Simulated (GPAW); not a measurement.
# B K ELNES/XANES of B on a N site in Ti3AlN from DFT, part 3 of 3

What would an atomic-resolution core-loss or X-ray measurement see at and around this defect? System: B on a N site in Ti3AlN.

GPAW 26.7.0; X-ray absorption from dipole matrix elements to empty bands, plane-wave PAW PBE.

So far. Step 7 (Spectrum with XCH, Ti atom 1): Main maxima below 27 eV (height): 0.4 eV (0.58), 7.8 eV (1.12), 13.3 eV (1.54) and 17.8 eV (1.51). A K edge sees empty p states, which here mix into the lowest empty bands, so that weight starts at the zero. Step 7 (Spectrum with XCH, Ti atom 1): The total-energy difference is 4983.12 eV. One term is added: -22.82 eV, since the hole is spin-paired here and a spin-polarised one costs that much less in the free atom (computed apart).

**8. Spectrum with XCH, Ti atom 12**

The holes are 7.1 Å apart. The excited electron is kept in the cell, where it fills the lowest empty states and screens the hole. After the field has converged, empty bands are computed with the density fixed and the dipole matrix elements are summed.

The absorber has 2 N at 2.06 Å (linear; 4.6 Å from the defect atom).

File xas.py:

```python
import numpy as np
from ase import Atoms
from ase.parallel import parprint, paropen
from gpaw import GPAW, PW, FermiDirac, Mixer, MixerDif, setup_paths
from gpaw.test import gen
setup_paths.insert(0, '.')
gen('Ti', name='fch1s', xcname='PBE', corehole=(1, 0, 1), write_xml=True)
from gpaw.mpi import world
world.barrier()

atoms = Atoms('Ti12Al4BN3',
    cell=[[4.11700859, 4.11700859, 4.11700859],
     [-4.11700859, 4.11700859, -4.11700859],
     [-4.11700859, 4.11700859, 4.11700859]],
    scaled_positions=[[0.2457138, 0, 0.2542858],
     [0.75, 0.5000001, 0.25],
     [0.25, 0.4999999, 0.75],
     [0.7542862, 0, 0.7457142],
     [0.4999995, 0.2542858, 0.7457142],
     [0, 0.75, 0.75],
     [0.5000005, 0.7457142, 0.2542858],
     [0, 0.25, 0.25],
     [0.2457138, 0.7457142, 0],
     [0.7542862, 0.2542858, 0],
     [0.25, 0.25, 0.5000001],
     [0.75, 0.75, 0.4999999],
     [0, 0, 0],
     [0.5, 0.5, 0],
     [0, 0.5, 0.5],
     [0.5, 0, 0.5],
     [0.5, 0, 0],
     [0, 0.5, 0],
     [0.5, 0.5, 0.5],
     [0, 0, 0.5]],
    pbc=True)
atoms.calc = calc = GPAW(legacy_gpaw=True, mode=PW(450), xc='PBE', setups={11: 'fch1s'},
    kpts={'size': (4, 4, 4), 'gamma': True}, occupations=FermiDirac(0.1),
    charge=-1, mixer=Mixer(0.1, 5, 50), maxiter=150,
    convergence={'density': 0.0001}, txt='scf.txt')
energy = atoms.get_potential_energy() + calc.get_reference_energy()
ef = calc.get_fermi_level()
out = dict(energy=energy, fermi=ef, forces=atoms.get_forces().tolist())
parprint(f'all-electron energy {energy:.4f} eV, Fermi level {ef:.4f} eV')
ev = np.array([[calc.get_eigenvalues(k, s) for k in range(len(calc.get_ibz_k_points()))] for s in range(calc.get_number_of_spins())])
out['homo'], out['lumo'], out['counts'] = ev[ev < ef].max(), ev[ev > ef].min(), sorted(set((ev < ef).sum((0, 2)).tolist()))
out['filled'] = (ev[:, 0] < ef).sum(1).tolist()

from ase.units import Ha
from gpaw.xas import dipole_matrix_elements
nb = int(calc.get_number_of_electrons() / 2) + 192
top, nb = nb, nb + 8 + nb // 12
nscf = calc.fixed_density(kpts={'size': (5, 5, 5), 'gamma': True}, nbands=nb,
    convergence={'bands': top, 'eigenstates': 1e-5}, maxiter=60, txt='nscf.txt')
cell = atoms.cell.array
ops = [cell.T @ U.T @ np.linalg.inv(cell.T) for U in nscf.wfs.kd.symmetry.op_scc]
E = np.arange(-6, 28, 0.1)
fwhm = np.interp(E, [4, 25], [0.94, 3.5])
Y, X, zero, highest = 0, 0, 1e9, 1e9
for spin in range(nscf.get_number_of_spins()):
    wfs = nscf.wfs
    A = dipole_matrix_elements(wfs.setups[11])
    eps = np.zeros((wfs.kd.nibzkpts, nb))
    d = np.zeros((3, A.shape[1], wfs.kd.nibzkpts, nb), complex)
    for kpt in wfs.kpt_u:
        if kpt.s == spin and 11 in kpt.P_ani:
            eps[kpt.k] = kpt.eps_n * Ha
            d[:, :, kpt.k] = (kpt.weight * wfs.nspins / 2) ** 0.5 * np.inner(A, kpt.P_ani[11])
    world.sum(eps)
    world.sum(d)
    T = np.einsum('amkn,bmkn->abkn', d, d.conj()).real
    T = sum(np.einsum('ai,ijkn,bj->abkn', R, T, R) for R in ops) / len(ops)
    empty = eps > ef
    zero, highest = min(zero, eps[empty].min()), min(highest, eps[:, top - 1].min())
    lines = [(eps, T, empty)] if spin == 0 else lines + [(eps, T, empty)]
for eps, T, empty in lines:
    f = np.einsum('aakn->akn', T).reshape(3, -1)
    x = eps.ravel() - zero
    w = np.interp(x, E, fwhm) / 2.35482
    g = np.exp(-0.5 * ((E[:, None] - x) / w) ** 2) / (w * (2 * np.pi) ** 0.5)
    Y = Y + (f * empty.ravel()) @ g.T
    X = X + (f * ~empty.ravel()) @ g.T
out.update(E=E.round(2).tolist(), xas=Y.tolist(), xes=X.tolist(), zero=zero, valid=highest - zero, nk=len(eps), nb=nb)
for i in range(0, len(E), 10):
    parprint(f'{E[i]:7.2f}', *(f'{v:10.3e}' for v in Y[:, i]))
import json
with paropen('out.json', 'w') as f:
    json.dump(out, f)
```

Command:

```sh
$ OMP_NUM_THREADS=1 mpirun -n 4 gpaw python xas.py
```

Numbers of over 12 decimals in the logs are rounded to 6 here.

Log:

```text
Input parameters:
  charge: -1
  convergence: {density: 0.0001}
  kpts: {gamma: True,
         size: (4, 4, 4)}
  maxiter: 150
  mixer: {backend: pulay,
          beta: 0.1,
          method: separate,
          nmaxold: 5,
          weight: 50}
  mode: {ecut: 450.000000,
         name: pw}
  occupations: {fixmagmom: False,
                name: fermi-dirac,
                width: 0.1}
  setups: {11: fch1s}
  xc: PBE

[...]
*d    :     0.343888
--------------------------------

Diagonalizing with gridspacing h=0.050

state   all-electron     PAW
-------------------------------
3s:      -2.998602    -2.998884
3p:      -2.109826    -2.110472
3d:      -0.656112    -0.656704
*f:                   -0.028297
-------------------------------
all-electron energy -305372.6036 eV, Fermi level 9.1077 eV
[...]
26.00  4.521e-07  5.976e-07  4.521e-07
  27.00  4.209e-07  5.916e-07  4.209e-07
[key lines of the parts left out:]
Converged after 31 iterations.
Dipole moment: (-0.000998, -0.204204, -0.000998) |e|*Ang
Free energy:   -151.959585
Fermi level: 9.10770
```

Run time: 23 min. Hardware: 4 MPI ranks of Arm Neoverse V2, shared host; peak memory 1.3 GiB.

The Ti K spectrum, Ti atom 12, excited-electron core hole (neutral cell) (energy from the lowest empty level; intensity scaled to a mean of 1 over the first 20 eV):

| E (eV) | isotropic | ε ∥ x | ε ∥ y |
| --- | --- | --- | --- |
| -2.0 | 0.00 | 0.00 | 0.00 |
| -0.5 | 0.07 | 0.10 | 0.01 |
| 1.0 | 0.41 | 0.43 | 0.39 |
| 2.5 | 0.25 | 0.31 | 0.13 |
| 4.0 | 0.43 | 0.54 | 0.21 |
| 5.5 | 0.58 | 0.62 | 0.49 |
| 7.0 | 1.10 | 1.54 | 0.22 |
| 8.5 | 0.96 | 1.36 | 0.17 |
| 10.0 | 0.66 | 0.84 | 0.31 |
| 11.5 | 1.16 | 1.19 | 1.08 |
| 13.0 | 1.70 | 1.91 | 1.27 |
| 14.5 | 1.42 | 1.41 | 1.45 |
| 16.0 | 1.30 | 1.02 | 1.86 |
| 17.5 | 1.57 | 1.12 | 2.48 |
| 19.0 | 1.50 | 1.13 | 2.22 |
| 20.5 | 1.15 | 1.12 | 1.23 |
| 22.0 | 1.11 | 1.22 | 0.91 |
| 23.5 | 1.14 | 1.19 | 1.05 |
| 25.0 | 1.18 | 1.12 | 1.31 |
| 26.5 | 1.15 | 1.02 | 1.40 |

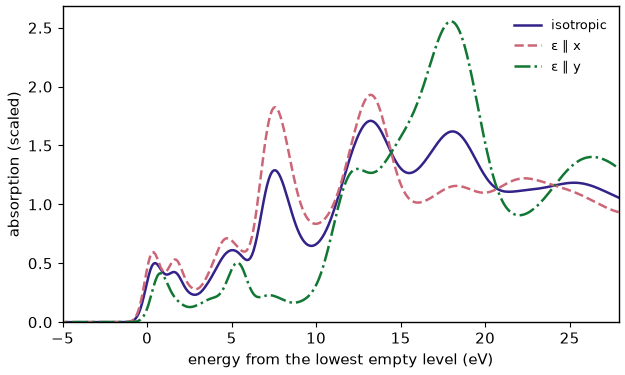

The Ti K edge, Ti atom 12, excited-electron core hole (neutral cell): main maxima at 7.6, 13.2 and 18.1 eV.

Main maxima below 27 eV (height): 0.5 eV (0.50), 5.1 eV (0.61), 7.6 eV (1.29), 13.2 eV (1.71), 18.1 eV (1.62) and 25.3 eV (1.18). 

The total-energy difference is 4983.26 eV. With the free-atom term of -22.82 eV for this edge, the photon energy is 4960.44 eV.

**9. The sites side by side**

| atom | surroundings | onset shift (eV) | energy of the highest intensity below 16 eV |
| --- | --- | --- | --- |
| 1 | 1 N at 2.02 Å and 1 B at 2.09 Å (linear; 2.1 Å from the defect atom) | +0.00 | 13.3 |
| 12 | 2 N at 2.06 Å (linear; 4.6 Å from the defect atom) | +0.14 | 13.2 |

On one energy scale, from the first site's zero:

| E (eV) | atom 1 | atom 12 |
| --- | --- | --- |
| -2.0 | 0.00 | 0.00 |
| -1.0 | 0.01 | 0.00 |
| 0.0 | 0.42 | 0.25 |
| 1.0 | 0.39 | 0.44 |
| 2.0 | 0.34 | 0.40 |
| 3.0 | 0.30 | 0.23 |
| 4.0 | 0.51 | 0.40 |
| 5.0 | 0.68 | 0.60 |
| 6.0 | 0.71 | 0.53 |
| 7.0 | 1.00 | 1.00 |
| 8.0 | 1.11 | 1.24 |
| 9.0 | 0.88 | 0.80 |
| 10.0 | 0.77 | 0.65 |
| 11.0 | 0.96 | 0.87 |
| 12.0 | 1.32 | 1.33 |
| 13.0 | 1.53 | 1.68 |
| 14.0 | 1.47 | 1.62 |
| 15.0 | 1.32 | 1.33 |
| 16.0 | 1.34 | 1.28 |
| 17.0 | 1.47 | 1.45 |
| 18.0 | 1.50 | 1.61 |
| 19.0 | 1.42 | 1.53 |
| 20.0 | 1.29 | 1.27 |
| 21.0 | 1.23 | 1.12 |
| 22.0 | 1.23 | 1.11 |
| 23.0 | 1.22 | 1.13 |
| 24.0 | 1.22 | 1.15 |
| 25.0 | 1.22 | 1.18 |
| 26.0 | 1.20 | 1.17 |
| 27.0 | 1.15 | 1.13 |

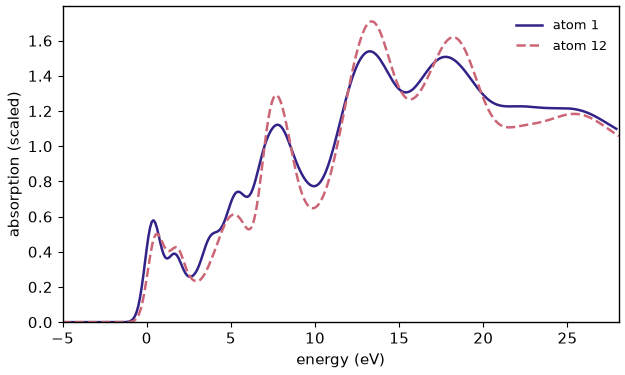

The sites' spectra.

**10. Summary of results**

```yaml
absorber_and_edge: B K, atom 17 of the ground-state input (counted from 1)
surroundings: 6 Ti at 2.09 Å (octahedral; the defect atom itself)
highest_intensity_below_16_ev: 3.2 eV above the zero, height 1.89
photon_energy_of_the_zero_with_the_added_terms: 185.6 eV (raw 191.2 eV; uncertain by a few eV)
```

What this shows: The B K edge of atom 17, with 6 Ti at 2.09 Å (octahedral; the defect atom itself), has its highest intensity of the first 16 eV at 3.2 eV above the zero, near 189 eV in photon energy (uncertain by a few eV), 1.9 times the mean level of the first 20 eV (Gaussian full width 0.9 eV up to 4 eV, rising linearly to 3.5 eV at 25 eV). The Ti K spectra of the 2 sites differ in shape by up to 8 % r.m.s. after the best shift, and their zeros spread over 0.14 eV. In so small a cell the defects form an ordered array, and no site is far from one.

[Banner, clock and machine lines of the logs are left out without a mark of their own.]

[Logs are printed without paths, hosts, clocks, repeated set-up lines and the standing remarks that a program may print on its own settings, such as how far it seeks lower states.]

[Hosts, paths, dates, database ids (printed as entryN), source tags and the programs' standing remarks are cut or masked in the printed files.]

[Lists of maxima count a maximum above −3 eV only where it reaches 4 % of the highest in the window and stands out from its surroundings by 2 % of it (1.5 % where it reaches 55 %); shoulders and weaker maxima are passed over, and of the rest the first, up to two pre-edge ones and the few strongest are named.]
